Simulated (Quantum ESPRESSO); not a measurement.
# KMgF₃: zone-centre modes as displacements

KMgF₃, cubic, space group Pm3̄m (No. 221). Drawn are two of the zone-centre modes. The arrows give direction and relative size of each atom's displacement. Modes computed with LDA in Quantum ESPRESSO (a plane-wave cutoff of 1143 eV and 6 × 6 × 6 k-points), at the computed lattice constants.

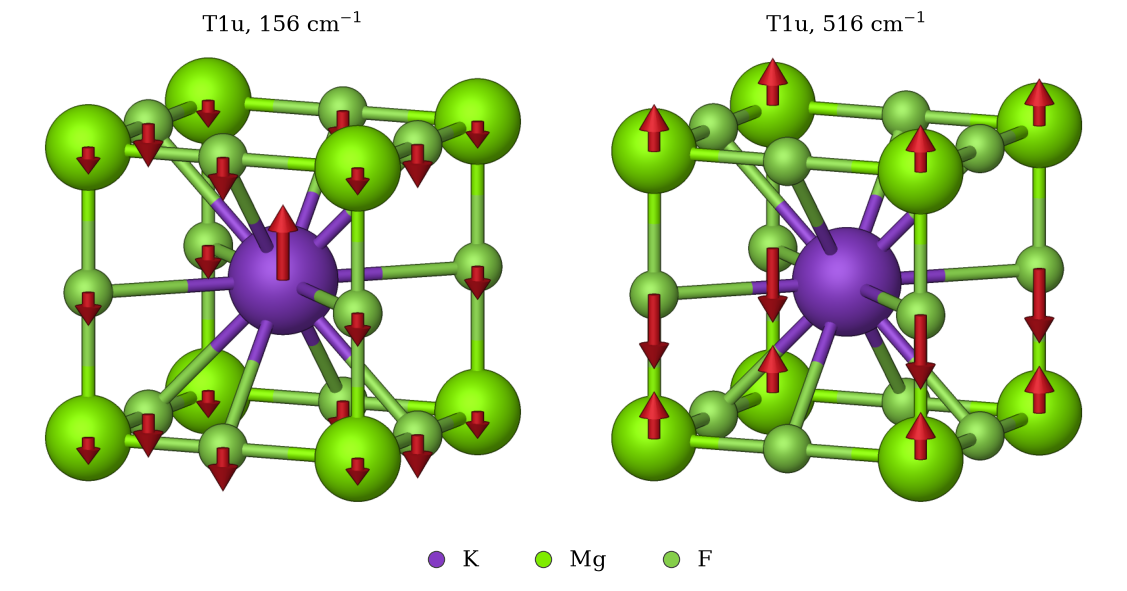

The T1u mode at 156 cm⁻¹ is threefold, so the motion can also point elsewhere; in it K has 67 % of the kinetic energy. The T1u mode at 516 cm⁻¹ is threefold, so the motion can also point elsewhere; in it only Mg and F atoms move. For polar vibrations these are the transverse frequencies; the longitudinal partner, which the crystal's own electric field lifts, lies higher.

Measured cost of this study's runs, whether or not they are used above (LDA, KMgF3, 5 atoms, k-mesh 6×6×6, cutoff 84 Ry), on shared hosts:

| program | run | hardware | wall time |
| --- | --- | --- | --- |
| Quantum ESPRESSO's pw.x | SCF | 8 MPI ranks of Arm Neoverse V1 | 8.3 s |
| Quantum ESPRESSO's ph.x | phonons by linear response | 8 MPI ranks of Arm Neoverse V1 | 11 min |
| Quantum ESPRESSO's dynmat.x | zone-centre modes, IR and Raman | 1 thread of Arm Neoverse V1 | 0.46 s |

Each time is that of one step. Some steps read the files of earlier runs, which need not all be listed here.

[This study's Quantum ESPRESSO runs used a patched development version (8.0dev).]
